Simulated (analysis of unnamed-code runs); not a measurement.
# Charge states of V_O in Li₂O

An O vacancy (V_O) in Li₂O (Fm3̄m), in a supercell of 81 atoms, by PBEsol in Quantum ESPRESSO. Zero on the horizontal axis is the valence edge.

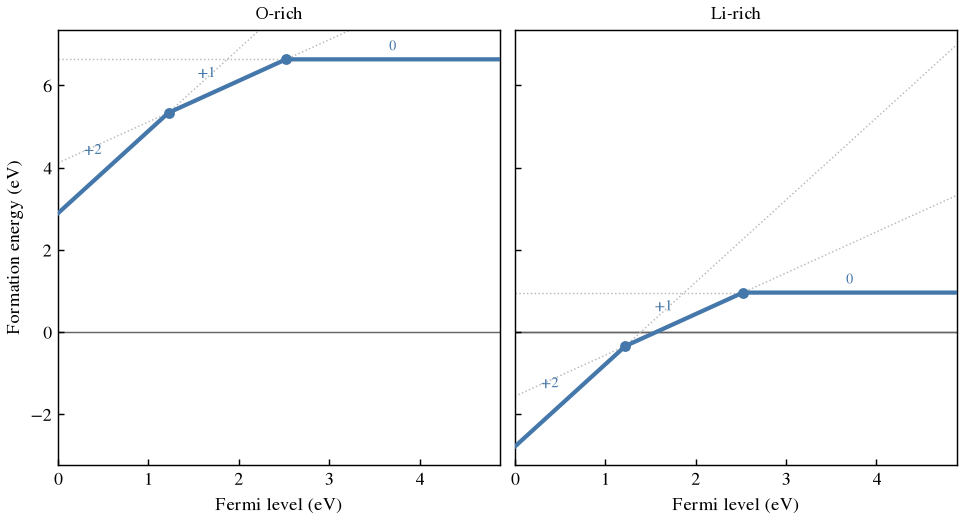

As the Fermi level rises through the gap, the lowest state goes +2 → +1 → 0. The transition levels are ε(+2/+1) = 1.22 eV and ε(+1/0) = 2.52 eV, counted from the valence edge. Going from O-rich to Li-rich conditions lowers all formation energies by 5.68 eV and leaves the transition levels where they are. Dotted lines continue the other charge states. Under Li-rich conditions the energy falls below zero for some positions of the Fermi level, where the crystal would take up the defect by itself. Each limit is set by that element alone; where another compound of these elements is stable, the true range is narrower. Charge states from +2 to 0 were run. The corrections for finite cell size reach 0.88 eV. The gap of 4.89 eV is that of PBEsol, which is as a rule too small; with a hybrid functional levels can move by an eV or more too.

Unless a measurement is named, the values are calculated.

Measured cost of this study's runs, whether or not they are used above (Quantum ESPRESSO's pw.x and pp.x, relaxation of atoms and post-processing, Li27O13, 80 atoms, cutoff 367.4 eV), all on 4 MPI ranks of Arm Neoverse V2, shared host:

| level | charge | wall time |
| --- | --- | --- |
| PBEsol | +2 | 6.1 min |
| PBEsol | 0 | 5.2 min |
| PBEsol, spin-polarised | +1 | 8.9 min |
